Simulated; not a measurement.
# V_B in BP (F-43m): charge-transition levels and formation energies, part 2 of 2

Wanted: the transition levels of a vacancy in BP (F-43m), from a cell of 36 host atoms with 1 B taken out.

Place-levels on r2SCAN runs: charge-transition levels and formation energies with image-charge correction and potential alignment at the atomic sites; PAW set soft_1.

So far: Starting point; Charge states.

**3. Placing the levels, r2SCAN**

A charged cell interacts with its images and the background, and its potential has another zero than the host's. place-levels removes the first by a point-charge model, screened by the static dielectric constant since the ions have relaxed around the charge, and the second by comparing potentials at atoms far from the defect.

The host is a run of the defect-free crystal in the same cutoffs, grids and k-points, so that basis and sampling errors cancel in part in the differences. The host is run in a cell of 2 atoms on a matching mesh. Its band edges are searched through the zone by a band path, so the gap is smaller than, or equal to, that on the mesh. Chemical potentials are energies per atom of B (alpha-rhombohedral (B12)), run with the same functional and cutoff.

levels.point.yaml

```yaml
host:
  run: host.point.run
states: [qm3.point.run, qm2_M1.point.run, qm1.point.run, q0_M1.point.run, qp1.point.run, qm1_M2.point.run]
geometry_from:
  qm3.point.run: qm3.relax.run
  qm2_M1.point.run: qm2_M1.relax.run
  qm1.point.run: qm1.relax.run
  q0_M1.point.run: q0_M1.relax.run
  qp1.point.run: qp1.relax.run
  qm1_M2.point.run: qm1_M2.relax.run
  host.point.run: host.relax.run
chemical_potentials:
  B:
    energy: -156.554104
    dataset: <sha256 of the dataset>
epsilon: 9.31
static_epsilon: 9.42
vertical:
  - { from: qm3.point.run, to: qm3.point_neutral.run }
  - { from: qm2_M1.point.run, to: qm2_M1.point_neutral.run }
  - { from: qm1.point.run, to: qm1.point_neutral.run }
  - { from: qp1.point.run, to: qp1.point_neutral.run }
  - { from: qm1_M2.point.run, to: qm1_M2.point_neutral.run }
```

The run is started by

```bash
$ dft place-levels levels.point.yaml -- --threads 4 --pin off --max-ram 7536MiB
```

The program printed:

```text
[... repeated set-up lines and file paths are left out, and long positions are rounded to six places ...]
(+1/0) 0.100 eV above the valence edge, 1.139 eV under the conduction edge
(0/-1) 0.518 eV above the valence edge, 0.721 eV under the conduction edge
(-1/-2) 1.339 eV above the valence edge, in the conduction band; not on the lower envelope
(-2/-3) 1.246 eV above the valence edge (+2.004 eV without the band-filling correction), in the conduction band; not on the lower envelope
(-1/-3) 1.293 eV above the valence edge (+1.672 eV without the band-filling correction), in the conduction band: charges between them are lowest nowhere
formation energy of charge +1: +4.244 eV with the Fermi level at the valence edge
formation energy of charge 0: +4.345 eV with the Fermi level at the valence edge
formation energy of charge -1: +4.863 eV with the Fermi level at the valence edge
formation energy of charge -2: +6.202 eV with the Fermi level at the valence edge
formation energy of charge -3: +7.448 eV with the Fermi level at the valence edge
vertical -3 to 0: no energy, since no alignment is typed
  the change from vertical[0].from (qm3.point.run) to vertical[0].to (qm3.point_neutral.run): by its potential at epsilon 9.31 it stands at 0.431 0.290 0.623, with an rms radius of about 2.2 Å (1.0 1.4 1.4 Å across the planes of the cell's vectors); [...]
vertical -2 to 0: no energy, since no alignment is typed
  the change from vertical[1].from (qm2_M1.point.run) to vertical[1].to (qm2_M1.point_neutral.run): by its potential at epsilon 9.31 it stands at 0.425 0.302 0.637, with an rms radius of about 2.4 Å (1.0 1.5 1.5 Å across the planes of the cell's vectors); [...]
vertical -1 to 0: no energy, since no alignment is typed
  the change from vertical[2].from (qm1.point.run) to vertical[2].to (qm1.point_neutral.run): by its potential at epsilon 9.31 it stands at 0.431 0.303 0.620, with an rms radius of about 2.3 Å (1.0 1.6 1.3 Å across the planes of the cell's vectors); [...]
vertical +1 to 0: no energy, since no alignment is typed
  the change from vertical[3].from (qp1.point.run) to vertical[3].to (qp1.point_neutral.run): by its potential at epsilon 9.31 it stands at 0.410 0.335 0.668, with an rms radius of about 2.8 Å (0.7 1.9 1.9 Å across the planes of the cell's vectors); [...]
vertical -1 to 0: no energy, since no alignment is typed
  the change from vertical[4].from (qm1_M2.point.run) to vertical[4].to (qm1_M2.point_neutral.run): by its potential at epsilon 9.31 it stands at 0.435 0.275 0.609, with an rms radius of about 2.2 Å (1.0 1.3 1.3 Å across the planes of the cell's vectors); [...]
  edges by r2scan, gap 1.239 eV; the host is sampled to repeats of 16.97 Å
  the defect's cells are sampled to repeats of 16.97 Å, like sampling
  charge +1: -16349.4733 eV with its correction of -0.103 eV, at epsilon 9.42, aligned at sites: -0.3896 eV, mean over 31 atomic sites at or beyond 3.21 Å from the host's site at [0.4988, 0.3341, 0.6674] by the defect at [0.5000, 0.3333, 0.6667], with [...]
  charge 0: +0.000 eV for its dipole among its images, +0.000 omitted
  states[3] (q0_M1.point.run): levels filled in part (TS 0.004 eV): its energy is of no whole electron's
  charge -1: -16330.0761 eV with its correction of +0.572 eV, at epsilon 9.42, aligned at sites: -0.2854 eV, mean over 31 atomic sites at or beyond 3.21 Å from the host's site at [0.4988, 0.3341, 0.6674] by the defect at [0.5000, 0.3333, 0.6667], with [...]
  charge -2: -16319.3476 eV with its correction of +1.601 eV, at epsilon 9.42, aligned at sites: -0.2283 eV, mean over 31 atomic sites at or beyond 3.21 Å from the host's site at [0.4988, 0.3341, 0.6674] by the defect at [0.5000, 0.3333, 0.6667], with [...]
  states[1] (qm2_M1.point.run): levels filled in part (TS 0.002 eV): its energy is of no whole electron's
  charge -3: -16307.9539 eV with its correction of +3.141 eV, at epsilon 9.42, aligned at sites: -0.1885 eV, mean over 31 atomic sites at or beyond 3.21 Å from the host's site at [0.4988, 0.3341, 0.6674] by the defect at [0.5000, 0.3333, 0.6667], with [...]
  charge -1: states[2] (qm1.point.run) stands 0.169 eV higher, with a moment of 0.00 μB against 2.00
  of states[4] (qp1.point.run): how wide its charge is, is not read beside other atoms or cores, and a band state would take no correction. [...]
  of states[3] (q0_M1.point.run): its sublattices stand up to 0.0024 Å off the host's, which by the two runs' forces adds about -0.02 eV to its energy against the host's, and moves the band edges: relax the crystal first, and build the cells on it; [...]
  of states[5] (qm1_M2.point.run): it parts from the run at its places by a charge that spreads by about 1 Å along one vector (0.9 Å or more is wide), by its potential at epsilon 9.31, taken for that of held ions (one typed too small widens it), where the [...]
  of states[1] (qm2_M1.point.run): it parts from the run at its places by a charge that spreads by about 1.5 Å along one vector (1.4 Å or more is wide), by its potential at epsilon 9.31, taken for that of held ions (one typed too small widens it), where the [...]
  of states[0] (qm3.point.run): it parts from the run at its places by a charge that spreads by about 1 Å along one vector (0.9 Å or more is wide), by its potential at epsilon 9.31, taken for that of held ions (one typed too small widens it), where the cell [...]
  of states[2] (qm1.point.run): it parts from the run at its places by a charge that spreads by about 1.6 Å along one vector (1.4 Å or more is wide), by its potential at epsilon 9.31, taken for that of held ions (one typed too small widens it), where the cell [...]
  of vertical[0].from (qm3.point.run): its sublattices stand up to 0.0019 Å off the host's, which by the two runs' forces adds about +0.01 eV to its energy against the host's, and moves the band edges: relax the crystal first, and build the cells on it; [...]
  vertical[0].to (qm3.point_neutral.run): levels filled in part (TS 0.001 eV): its energy is of no whole electron's
  of vertical[0].to (qm3.point_neutral.run): stability_check_not_made
  vertical[1].from (qm2_M1.point.run): levels filled in part (TS 0.002 eV): its energy is of no whole electron's
  of vertical[1].from (qm2_M1.point.run): its moments are held at its close (magnetization.spin_locking), by a field of 0.111 eV a Bohr magneton, and its energy and levels are of the state that this holds: a run that lets them go can end lower; [...]
  vertical[1].to (qm2_M1.point_neutral.run): levels filled in part (TS 0.001 eV): its energy is of no whole electron's
  of vertical[1].to (qm2_M1.point_neutral.run): its moments are held at its close (magnetization.spin_locking), by a field of 0.010 eV a Bohr magneton, and its energy and levels are of the state that this holds: a run that lets them go can end lower; [...]
  of vertical[2].from (qm1.point.run): its sublattices stand up to 0.0065 Å off the host's, which by the two runs' forces adds about -0.05 eV to its energy against the host's, and moves the band edges: relax the crystal first, and build the cells on it; [...]
  of vertical[2].to (qm1.point_neutral.run): stability_check_not_made
  of vertical[3].from (qp1.point.run): its displacements don't fall off away from the defect: farther atoms stand 0.055 Å off the host's places. [...]
  of vertical[3].to (qp1.point_neutral.run): its displacements don't fall off away from the defect: farther atoms stand 0.055 Å off the host's places. [...]
  of vertical[4].from (qm1_M2.point.run): its sublattices stand up to 0.0027 Å off the host's, which by the two runs' forces adds about -0.02 eV to its energy against the host's, and moves the band edges: relax the crystal first, and build the cells on it; [...]
  of vertical[4].to (qm1_M2.point_neutral.run): it set out from the moments of a save, which an earlier run chose (saved_moments_taken); stability_check_not_made
```

Wall time 0.41 s (4 threads of AMD EPYC 9B45 (Zen 5), shared host).

Levels between the charges placed, in eV above the valence top:

```csv
,gap (eV),(+1/0),(0/−1),(−1/−2),(−2/−3)
r2SCAN,1.24,0.10,0.52,1.34,1.25
```

Corrections by state:

```csv
charge,moment (μB),image terms and alignment (eV),band filling (eV),ε used,"over the lowest of its charge, as the program ranks them, band filling apart (eV)"
+1,0.0,-0.103,-,9.42,0.000
0,1.0,0.000,-,-,0.000
−1,2.0,0.572,-,9.42,0.000
−2,1.0,1.601,-,9.42,0.000
−3,0.0,3.141,-0.758,9.42,0.000
−1,0.0,0.566,-,9.42,0.169
```

The charged structures listed were also run neutral, and place-levels reads from each pair, by the potential or the spins, how wide the charge is by which they differ; that can be the carrier of either run.

```csv
charge,rms radius (Å),spread where it is widest against the cell (Å),wide from (Å),reading
+1,2.8,1.90,1.36,wide
−1,2.2,1.03,0.91,wide
−2,2.4,1.53,1.36,wide
−3,2.2,1.00,0.91,wide
```

The neutral runs of these pairs need not share the spin of the lowest neutral state, and very wide values only mean spread over the cell.

From the program's caveats on the states, each cut to its opening words:

- charge +1: how wide its charge is, is not read beside other atoms or cores, and a band state would take no correction
- charge +1: the host's ions (past the first shell or, of a walk that freed a part, those that it held) aren't shown at rest: they stand up to 0.199 Å off their sites, 4.41 [...]
- charge +1: its sublattices stand up to 0.0184 Å off the host's, which by the two runs' forces adds about -0.17 eV to its energy against the host's, and moves the band [...]
- charge +1: its displacements don't fall off away from the defect: farther atoms stand 0.055 Å off the host's places
- charge 0 (1 μB): its sublattices stand up to 0.0024 Å off the host's, which by the two runs' forces adds about -0.02 eV to its energy against the host's, and moves the band [...]
- charge 0 (1 μB), −1 (2 μB), −2 (1 μB): flagged: stability check not made
- charge −1 (2 μB), −3: it parts from the run at its places by a charge that spreads by about 1 Å along one vector (0.9 Å or more is wide), by its potential at epsilon 9.31, taken for [...]
- charge −1 (2 μB): the host's ions (past the first shell or, of a walk that freed a part, those that it held) aren't shown at rest: they stand up to 0.034 Å off their sites, 2.96 [...]
- charge −1 (2 μB): its sublattices stand up to 0.0027 Å off the host's, which by the two runs' forces adds about -0.02 eV to its energy against the host's, and moves the band [...]
- charge −2 (1 μB): it parts from the run at its places by a charge that spreads by about 1.5 Å along one vector (1.4 Å or more is wide), by its potential at epsilon 9.31, taken [...]
- charge −2 (1 μB): the host's ions (past the first shell or, of a walk that freed a part, those that it held) aren't shown at rest: they stand up to 0.076 Å off their sites, 3.75 [...]
- charge −2 (1 μB): its moments are held at its close (magnetization.spin_locking), by a field of 0.111 eV a Bohr magneton, and its energy and levels are of the state that this [...]
- charge −3: a band-filling correction moves a carrier to the host's band edge, which changes its energy by -0.758 eV
- charge −3: its sublattices stand up to 0.0019 Å off the host's, which by the two runs' forces adds about +0.01 eV to its energy against the host's, and moves the band [...]

The host's formation energy from the elements is -0.498 eV per atom; it sets how far the chemical potentials can move.

Limit set by the element alone; other compounds of these elements are not counted. Chemical potentials from the elements' reference states: B 0.00 eV, P -1.00 eV. Formation energies (B-rich), with the Fermi level at the valence top and at the conduction bottom (gap 1.24 eV):

| charge | at valence top (eV) | at conduction bottom (eV) | correction included (eV) |
| --- | --- | --- | --- |
| +1 | 4.24 | 5.48 | -0.10 |
| 0 | 4.34 | 4.34 | 0.00 |
| −1 | 4.86 | 3.62 | 0.57 |
| −2 | 6.20 | 3.72 | 1.60 |
| −3 | 7.45 | 3.73 | 2.38 |

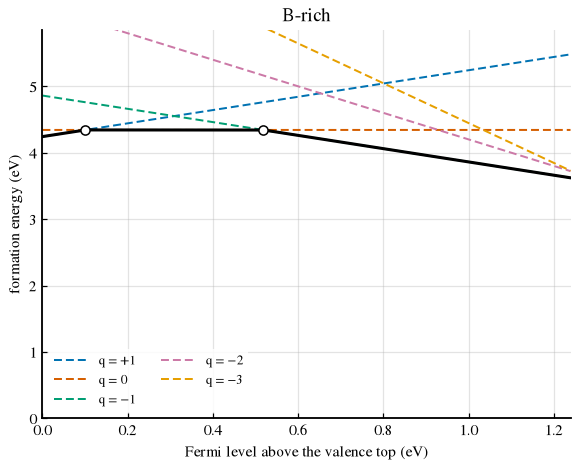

Formation energy against Fermi level; the thick line follows the lowest charge state and circles mark the transition levels.

Limit set by the element alone; other compounds of these elements are not counted. Chemical potentials from the elements' reference states: P 0.00 eV, B -1.00 eV. Formation energy by charge state (P-rich; gap 1.24 eV):

| charge | at valence top (eV) | at conduction bottom (eV) | correction included (eV) |
| --- | --- | --- | --- |
| +1 | 3.25 | 4.49 | -0.10 |
| 0 | 3.35 | 3.35 | 0.00 |
| −1 | 3.87 | 2.63 | 0.57 |
| −2 | 5.21 | 2.73 | 1.60 |
| −3 | 6.45 | 2.74 | 2.38 |

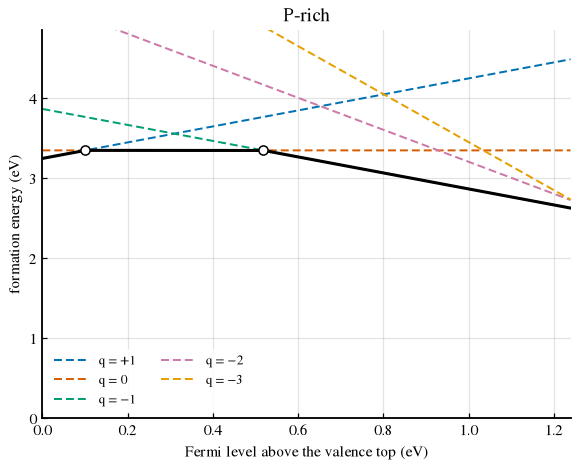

Formation energy against Fermi level; the thick line follows the lowest charge state and circles mark the transition levels.

Charge transition levels, in eV, zero at the valence-band top of the host:

```
     conduction bottom  valence top
V_B               1.24         0.00
```

```
       level  energy (eV)
V_B   (+1/0)         0.10
V_B   (0/−1)         0.52
V_B  (−1/−3)         1.29
```

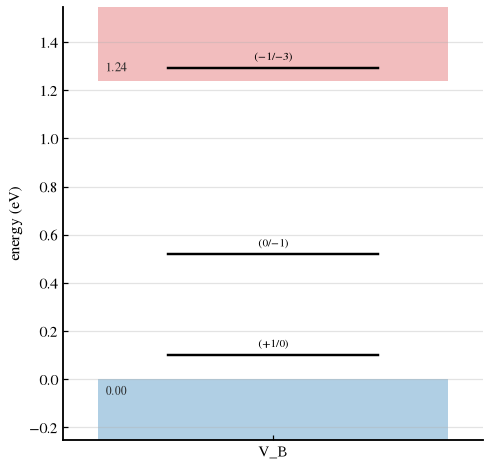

Charge transition levels. Shaded: valence and conduction bands.

**4. Effect of the sampling**

The relaxations' own energies give the levels at their sampling, for comparison.

levels.relax_mesh.yaml

```yaml
host:
  run: host.relax.run
states: [qm3.relax.run, qm2_M1.relax.run, qm1.relax.run, q0_M1.relax.run, qp1.relax.run, qm1_M2.relax.run]
chemical_potentials:
  B:
    energy: -156.554104
    dataset: <sha256 of the dataset>
```

The run is started by

```bash
$ dft place-levels levels.relax_mesh.yaml -- --threads 4 --pin off --max-ram 7536MiB
```

The program printed:

```text
(+1/0) 0.150 eV above the valence edge, 1.093 eV under the conduction edge
(0/-1) 0.850 eV above the valence edge, 0.393 eV under the conduction edge
[...]
formation energy of charge +1: +3.577 eV with the Fermi level at the valence edge
formation energy of charge 0: +3.728 eV with the Fermi level at the valence edge
formation energy of charge -1: +4.577 eV with the Fermi level at the valence edge
formation energy of charge -2: +5.955 eV with the Fermi level at the valence edge
formation energy of charge -3: +7.198 eV with the Fermi level at the valence edge
  edges by r2scan, gap 1.243 eV; the host is sampled to repeats of 8.49 Å
[... the lines on each state left out ...]
```

The job ended after 0.1 s (4 threads).

Levels between neighbouring charges, in eV above the valence top:

```
                        gap (eV)  (+1/0)  (0/−1)  (−1/−2)  (−2/−3)
one point at (¼, ¼, ¼)      1.24    0.15    0.85     1.38     1.24
  a 2×2×2 shifted mesh      1.24    0.10    0.52     1.34     1.25
```

Going from one point at (¼, ¼, ¼) to a 2×2×2 shifted mesh moves the levels that carry no band-filling term by up to 0.33 eV and formation energies against the elements by up to 0.67 eV; band-filling terms, which differ between samplings, are in these energies.

**5. Summary of results**

```
gap of the host                                                          : 1.24 eV (r2SCAN)
level (plus 1/0)                                                         : 0.10 eV above the valence top
level (0/minus 1)                                                        : 0.52 eV above the valence top
level (minus 1/minus 2)                                                  : 1.34 eV above the valence top, past the conduction bottom, not a change between lowest states
level (minus 2/minus 3)                                                  : 1.25 eV above the valence top, past the conduction bottom, not a change between lowest states (2.00 eV above the valence top without the band-filling term)
lowest of the charges placed, just above the valence top (0.02 eV)       : +1
lowest of the charges placed, just below the conduction bottom (0.02 eV) : −1
lowest formation energy at mid-gap of the charges run, B-rich            : 4.24 eV
lowest formation energy at mid-gap of the charges run, P-rich            : 3.25 eV
standing of these levels                                                 : doubtful, see below
```

**Reading.** Of the charges placed (−3, −2, −1, 0 and +1), the lowest changes at 0.10 eV (+1/0) and 0.52 eV (0/−1) above the valence top, in a gap of 1.24 eV. A neutral run at a charged structure lies 0.06 eV below the neutral state placed. Unless it holds a band carrier, charge 0 isn't at its lowest here, and with that energy the steps would read (+1/0) 0.04 eV and (0/−1) 0.58 eV, which can change which charges are lowest. (+1/0) and (0/−1) lie nearer to a band edge than the share of the finite-size correction in them (0.10 and 0.57 eV), and that correction holds for a localised charge alone. (+1/0) and (−1/−2) lie 0.10 and 0.10 eV from a band edge, less than the doubt on such levels. Charges above +1 were not placed, so these runs say nothing of levels that involve them. States placed: +1 at 0 μB; 0 at 1 μB; −1 at 2 μB and 0 μB; −2 at 1 μB; −3 at 0 μB. Other spin states or structures, where not listed, weren't placed. The program finds carriers beyond a band edge of the host and adds a band-filling term at charge −3 (-0.76 eV); steps to such a charge show no bound level, and a defect level inside a band would be read the same way. Corrections reach 3.1 eV, so the cell is small for these charges and their levels are rough. Going from one point at (¼, ¼, ¼) to a 2×2×2 shifted mesh moves the levels that carry no band-filling term by up to 0.33 eV and formation energies against the elements by up to 0.67 eV; band-filling terms, which differ between samplings, are in these energies. What this leaves open: the images are only 6.4 Å apart; r2SCAN makes the gap too small and tends to spread out bound carriers; force components of up to 0.67 eV/Å remain in a run at the final settings.

[Logs are printed without paths, hosts, clocks, repeated set-up lines and the standing remarks that a program may print on its own settings, such as how far it seeks lower states.]

[Hosts, paths, dates, database ids (printed as entryN), source tags and the programs' standing remarks are cut or masked in the printed files.]

[Where a table of states has a column of steps, it counts the stored structures, which are thinned; the runs took as many ionic steps or more.]

[A defect's name tells the site on which it was built; relaxed atoms can leave that site.]

[For some hosts the program warned that the k-mesh of the response run may be too coarse for force constants and the static dielectric constant; such warnings are not shown here.]
